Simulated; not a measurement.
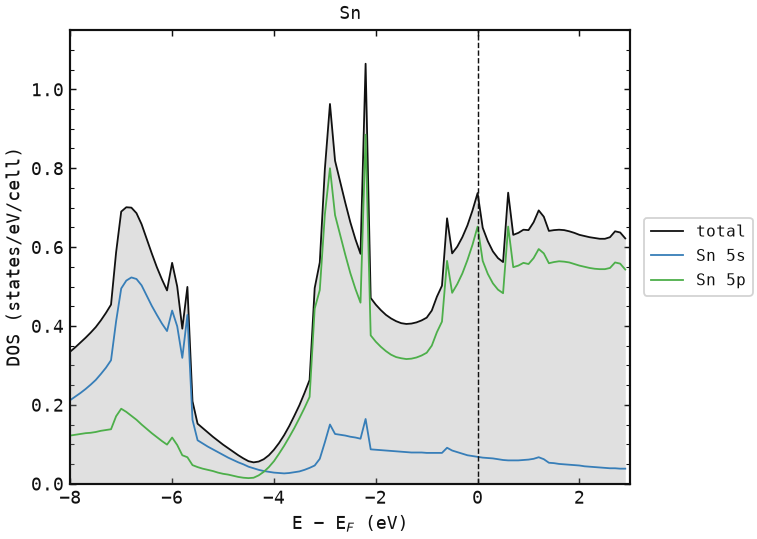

Density of states. Energies are counted from the Fermi level. The partial curves are projected on Löwdin-orthogonalised atomic shells.

Structure: Sn, space group Im-3m, 1 atom in the cell; a = 3.28 Å, b = 3.28 Å, c = 3.28 Å, α = 109.47°, β = 109.47°, γ = 109.47°.

Method: DFT PBE, scalar-relativistic, plane waves, PAW, no spin polarisation, 6×6×6 k mesh, Gaussian smearing of 0.1 eV.

Question: Metal or insulator, and how many states lie at the Fermi level?

Answer: It is a metal. The density of states at the Fermi level is about 0.67 per eV and cell (mean within 0.25 eV).

Question: Which states dominate at the Fermi level?

Answer: By projected weight, the states within 0.3 eV of the Fermi level are Sn 5p (90 %).

The k mesh is coarse for this system.

The PBE single point behind this took 3.3 s of wall time on one thread (processor not recorded). Launch command: `dft run input.yaml --threads 1 --pin off --max-ram 1331MiB --backend cpu --events-out ev --progress --plain --runs-dir out`. The program was a development build.
